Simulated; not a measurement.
# BGaH6SSi: a spread of methods and bases

How do the results and run time of BGaH6SSi respond when the settings are drawn wide?

The runs use an electronic-structure code, Gaussian basis; the settings change from run to run.

**1. The molecule**

An earlier PBE0-D4 in a triple-zeta def2 set relaxation fixed the geometry.

10 atoms, charge 0, spin multiplicity 1.

Atoms are counted from 1 here; the program's logs count them from 0.

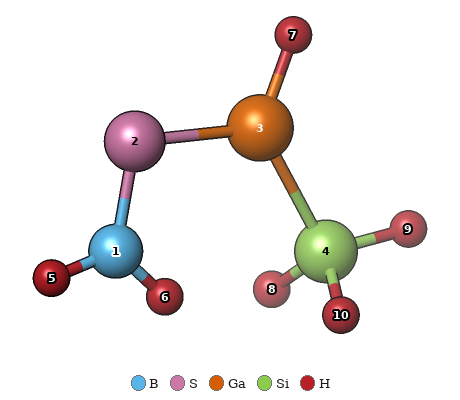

The geometry (boron blue, sulfur pink, gallium orange, silicon green, hydrogen red); atoms are numbered from 1 in the order of the file.

**2. PBE0-DH/6-31G**

Options: finite nuclei, a point charge of 1.00 e beside it.

File in.yaml:

```yaml
crystal:
  periodic: [false, false, false]
  atoms:
    - {symbol: B, position_ang: [-0.552028, 1.856537, -1.004115]}
    - {symbol: S, position_ang: [0.920494, 1.210795, -1.765892]}
    - {symbol: Ga, position_ang: [1.266844, -0.651197, -0.574954]}
    - {symbol: Si, position_ang: [-0.275797, -1.196467, 1.193024]}
    - {symbol: H, position_ang: [-0.993374, 2.877114, -1.438062]}
    - {symbol: H, position_ang: [-1.087203, 1.298350, -0.092270]}
    - {symbol: H, position_ang: [2.538895, -1.444158, -1.039696]}
    - {symbol: H, position_ang: [-1.649107, -1.371047, 0.648699]}
    - {symbol: H, position_ang: [0.131294, -2.464221, 1.858494]}
    - {symbol: H, position_ang: [-0.300018, -0.115717, 2.214772]}
basis:
  gaussian: {orbitals: 6-31G, nuclear_model: gaussian, point_charges: [{charge: 1.00, position_ang: [7.127, -0.845, -0.461]}]}
hamiltonian: {xc: {name: PBE0-DH}}
output: {forces: true}
```

Command:

```console
$ dft run in.yaml --threads 2 --pin off --events-out ev --progress --plain --max-ram 32768MiB --backend cpu
```

The program printed (excerpt; [...] marks lines left out):

```text
Functional definition: PBE0-DH
  name "PBE0-DH"
  cite "Brémond & Adamo, J. Chem. Phys. 135, 024106 (2011) doi:10.1063/1.3604569"
  cite "Perdew, Burke & Ernzerhof, Phys. Rev. Lett. 77, 3865 (1996) doi:10.1103/PhysRevLett.77.3865"
[...]
851 factors; integrals over basis functions are off by at most 5.6e-4 eV
[...]
mean field -71832.09063897 eV, -2639.7806414423 hartree, gradient 1.7e-6 eV, S^2 0.000000; 0 other end points of the search recorded, 0 dependent functions left out
20 core orbitals not correlated: weight in the atoms' cores, before any rotation towards them, 1.000 or more for the frozen orbitals, at most 0.000 for the correlated occupied ones
reference -71832.09066325 eV, -2639.7806423346 hartree; 16, 16 occupied and 40, 40 virtual orbitals, 851 factors
second order -12.44669538 eV of doubles, -0.00000000 eV of singles
[...]
Total energy: -71833.64650017 eV, -2639.8378182869 hartree
Atom 0 at    -0.552028     1.856537    -1.004115 Å, force    -1.047865     0.687597     0.345520 eV/Å
Atom 1 at     0.920494     1.210795    -1.765892 Å, force     0.821906    -0.081610    -0.561237 eV/Å
Atom 2 at     1.266844    -0.651197    -0.574954 Å, force    -0.090307    -0.425157     0.217830 eV/Å
Atom 3 at    -0.275797    -1.196467     1.193024 Å, force     0.033899    -0.037202    -0.064149 eV/Å
Atom 4 at    -0.993374     2.877114    -1.438062 Å, force     0.081859    -0.187213     0.082089 eV/Å
Atom 5 at    -1.087203     1.298350    -0.092270 Å, force     0.088690     0.052406    -0.117661 eV/Å
Atom 6 at     2.538895    -1.444158    -1.039696 Å, force     0.153040     0.023485     0.016406 eV/Å
Atom 7 at    -1.649107    -1.371047     0.648699 Å, force    -0.143033    -0.015525    -0.093122 eV/Å
Atom 8 at     0.131294    -2.464221     1.858494 Å, force     0.096460    -0.173780     0.078047 eV/Å
Atom 9 at    -0.300018    -0.115717     2.214772 Å, force     0.029146     0.155445     0.128472 eV/Å
Dipole moment:    -0.296262    -0.224970     0.322116 e Å
```

Run time: 4.6 s. Hardware: 2 threads of AMD EPYC 7R13, shared host.

Largest force 1.300 eV/Å, dipole 2.36 D.

**3. B2GP-PLYP/aug-cc-pVTZ**

This run has atoms shaken by 0.08 Å, relativity set to none, the search for lower states set to off.

File in.yaml:

```yaml
crystal:
  periodic: [false, false, false]
  atoms:
    - {symbol: B, position_ang: [-0.515731, 1.741080, -1.038150]}
    - {symbol: S, position_ang: [0.842439, 1.099723, -1.873818]}
    - {symbol: Ga, position_ang: [1.129060, -0.505056, -0.478659]}
    - {symbol: Si, position_ang: [-0.261548, -1.156145, 1.251206]}
    - {symbol: H, position_ang: [-1.003435, 2.797099, -1.432542]}
    - {symbol: H, position_ang: [-0.955363, 1.315866, -0.104361]}
    - {symbol: H, position_ang: [2.479042, -1.417533, -1.077302]}
    - {symbol: H, position_ang: [-1.572463, -1.376528, 0.636942]}
    - {symbol: H, position_ang: [0.078223, -2.376227, 1.894583]}
    - {symbol: H, position_ang: [-0.341325, -0.162828, 2.123080]}
basis:
  gaussian: {orbitals: aug-cc-pVTZ}
hamiltonian: {xc: {name: B2GP-PLYP}, pseudopotentials: {relativity: none}}
scf: {lower_state_search: off}
output: {forces: true}
```

Command:

```console
$ dft run in.yaml --threads 2 --pin off --events-out ev --progress --plain --max-ram 32768MiB --backend cuda --devices 0, --max-vram 18GiB
```

The program printed (excerpt; [...] marks lines left out):

```text
Functional definition: B2GP-PLYP
  name "B2GP-PLYP"
  cite "Karton, Tarnopolsky, Lamère, Schatz & Martin, J. Phys. Chem. A 112, 12868 (2008) doi:10.1021/jp801805p"
  cite "Becke, Phys. Rev. A 38, 3098 (1988) doi:10.1103/PhysRevA.38.3098"
  cite "Lee, Yang & Parr, Phys. Rev. B 37, 785 (1988) doi:10.1103/PhysRevB.37.785"
[...]
1945 factors; integrals over basis functions are off by at most 1.0e-3 eV
[...]
mean field -71836.05279297 eV, -2639.9262479161 hartree, gradient 5.8e-6 eV, S^2 0.000000; 0 other end points of the search recorded, 0 dependent functions left out
20 core orbitals not correlated: weight in the atoms' cores, before any rotation towards them, 1.000 or more for the frozen orbitals, at most 0.000 for the correlated occupied ones
reference -71836.05295147 eV, -2639.9262537411 hartree; 16, 16 occupied and 307, 307 virtual orbitals, 1945 factors
[...]
Atom 1 at     0.842439     1.099723    -1.873818 Å, force     0.926573     0.209077    -1.254879 eV/Å
Atom 2 at     1.129060    -0.505056    -0.478659 Å, force     2.560214    -2.210172    -0.947923 eV/Å
Atom 3 at    -0.261548    -1.156145     1.251206 Å, force    -0.555187    -2.007320    -2.362541 eV/Å
Atom 4 at    -1.003435     2.797099    -1.432542 Å, force     0.289155    -0.770169     0.125193 eV/Å
Atom 5 at    -0.955363     1.315866    -0.104361 Å, force    -0.763552    -0.989531     1.680335 eV/Å
Atom 6 at     2.479042    -1.417533    -1.077302 Å, force    -1.221479     0.828337     0.747412 eV/Å
Atom 7 at    -1.572463    -1.376528     0.636942 Å, force    -0.366544     0.017716    -0.151498 eV/Å
Atom 8 at     0.078223    -2.376227     1.894583 Å, force     0.526917    -1.010880     0.526728 eV/Å
Atom 9 at    -0.341325    -0.162828     2.123080 Å, force    -0.317623     2.976929     2.795826 eV/Å
Dipole moment:    -0.082366    -0.104323     0.307914 e Å
Checks for a lower state left out: starts, cluster_reference, orbital_swaps, neighbouring_geometries, increment
```

Wall time 25 s (1 × H100 (card shared with other runs) with 2 threads of AMD EPYC 7R13, shared host); peak host memory 2 GiB.

Largest force 4.096 eV/Å, dipole 1.61 D.

**4. wB97M-V/cc-pVTZ-DK**

Set apart from the defaults: charge -1, multiplicity 2, atoms shaken by 0.08 Å, high accuracy.

File in.yaml:

```yaml
crystal:
  periodic: [false, false, false]
  atoms:
    - {symbol: B, position_ang: [-0.609196, 1.727037, -1.159792]}
    - {symbol: S, position_ang: [0.706601, 1.134748, -1.761801]}
    - {symbol: Ga, position_ang: [1.262514, -0.602790, -0.535808]}
    - {symbol: Si, position_ang: [-0.137032, -1.325567, 1.170235]}
    - {symbol: H, position_ang: [-0.914726, 2.788890, -1.462553]}
    - {symbol: H, position_ang: [-1.138552, 1.237859, -0.005586]}
    - {symbol: H, position_ang: [2.519792, -1.448310, -0.979160]}
    - {symbol: H, position_ang: [-1.627772, -1.362212, 0.564152]}
    - {symbol: H, position_ang: [0.263213, -2.519432, 1.791841]}
    - {symbol: H, position_ang: [-0.379845, 0.019889, 2.208709]}
basis:
  gaussian: {orbitals: cc-pVTZ-DK}
total_charge: -1
magnetization: {spin_polarized: true, initial_magnetization: 1}
hamiltonian: {xc: {name: wB97M-V}}
accuracy: high
```

Command:

```console
$ dft run in.yaml --threads 2 --pin off --events-out ev --progress --plain --max-ram 32768MiB --backend cpu
```

The program printed (excerpt; [...] marks lines left out):

```text
Functional definition: wB97M-V
  name "wB97M-V"
  cite "Mardirossian & Head-Gordon, J. Chem. Phys. 144, 214110 (2016) doi:10.1063/1.4952647"
  cite "Becke, J. Chem. Phys. 107, 8554 (1997) doi:10.1063/1.475007"
  cite "Vydrov & Van Voorhis, J. Chem. Phys. 133, 244103 (2010) doi:10.1063/1.3521275"
  # Of w^i u^j: cxij and so on, Table III.
[...]
  gx(w, u) = 1 - cx + cx01*u + cx10*w
  gss(w, u) = css00 + css04*u^4 + css10*w + css20*w^2 + css43*w^4*u^3
  gos(w, u) = cos00 + cos10*w + (cos20 + cos21*u)*w^2 + (cos60 + cos61*u)*w^6
[...]
      + integral(e_c_pw_mod_opposite_spin*gos(b97_w_opposite, b97_u_opposite)) + vv10(b, c)
3935 factors; integrals over basis functions are off by at most 5.2e-9 eV
596 factors; integrals over basis functions are off by at most 2.1e-9 eV
[...]
mean field -72423.16019793 eV, -2661.5020470929 hartree, gradient 1.0e-7 eV, S^2 0.754761; 0 other end points of the search recorded, 0 dependent functions left out
reference -72423.16020302 eV, -2661.5020472797 hartree; 37, 36 occupied and 188, 189 virtual orbitals, 3935 factors
Total energy: -72423.16020302 eV, -2661.5020472797 hartree
Relativity: scalar
```

It took 3.1 min on 2 threads of AMD EPYC 7R13, shared host; peak memory 3 GiB.

⟨S²⟩ 0.755.

**5. PBE0/cc-pVDZ**

This run has coordinates scaled by 0.92, D4 dispersion.

File in.yaml:

```yaml
crystal:
  periodic: [false, false, false]
  atoms:
    - {symbol: B, position_ang: [-0.507866, 1.708014, -0.923786]}
    - {symbol: S, position_ang: [0.846854, 1.113931, -1.624621]}
    - {symbol: Ga, position_ang: [1.165497, -0.599101, -0.528958]}
    - {symbol: Si, position_ang: [-0.253733, -1.100749, 1.097582]}
    - {symbol: H, position_ang: [-0.913904, 2.646945, -1.323017]}
    - {symbol: H, position_ang: [-1.000226, 1.194482, -0.084888]}
    - {symbol: H, position_ang: [2.335784, -1.328625, -0.956520]}
    - {symbol: H, position_ang: [-1.517178, -1.261363, 0.596803]}
    - {symbol: H, position_ang: [0.120790, -2.267083, 1.709814]}
    - {symbol: H, position_ang: [-0.276017, -0.106460, 2.037590]}
basis:
  gaussian: {orbitals: cc-pVDZ}
hamiltonian: {xc: {name: PBE0}, dispersion: d4}
```

Launched as before.

The program printed:

```text
Functional definition: PBE0
  name "PBE0"
  cite "Adamo & Barone, J. Chem. Phys. 110, 6158 (1999) doi:10.1063/1.478522"
  cite "Perdew, Burke & Ernzerhof, Phys. Rev. Lett. 77, 3865 (1996) doi:10.1103/PhysRevLett.77.3865"
  parent pbe
  parameter a = 0.25
  parameter kappa = 0.804
  parameter beta = 0.06672455060314922
  exchange = (1 - a)*pbe_x(kappa = kappa, mu = beta*pi^2/3) + a*exact_x
  correlation = pbe_c(beta = beta)
1086 factors; integrals over basis functions are off by at most 9.3e-4 eV
mean field evaluation 1: about -71845.5931 eV, gradient 2.6e1 eV
mean field evaluation 2: about -71845.6443 eV, gradient 2.6e1 eV
mean field evaluation 4: about -71847.8473 eV, gradient 6.4e-1 eV
mean field evaluation 8: about -71847.9956 eV, gradient 1.3e-1 eV
mean field evaluation 16: about -71847.9957 eV, gradient 3.3e-5 eV
mean field -71847.99568851 eV, -2640.3651412322 hartree, gradient 3.3e-5 eV, S^2 0.000000; 0 other end points of the search recorded, 0 dependent functions left out
reference -71847.99572126 eV, -2640.3651424357 hartree; 36, 36 occupied and 71, 71 virtual orbitals, 1086 factors
Total energy: -71848.23703299 eV, -2640.3740104782 hartree
```

Wall time 2.1 s (2 threads of AMD EPYC 7R13, shared host).

[end of part 1 of 2]
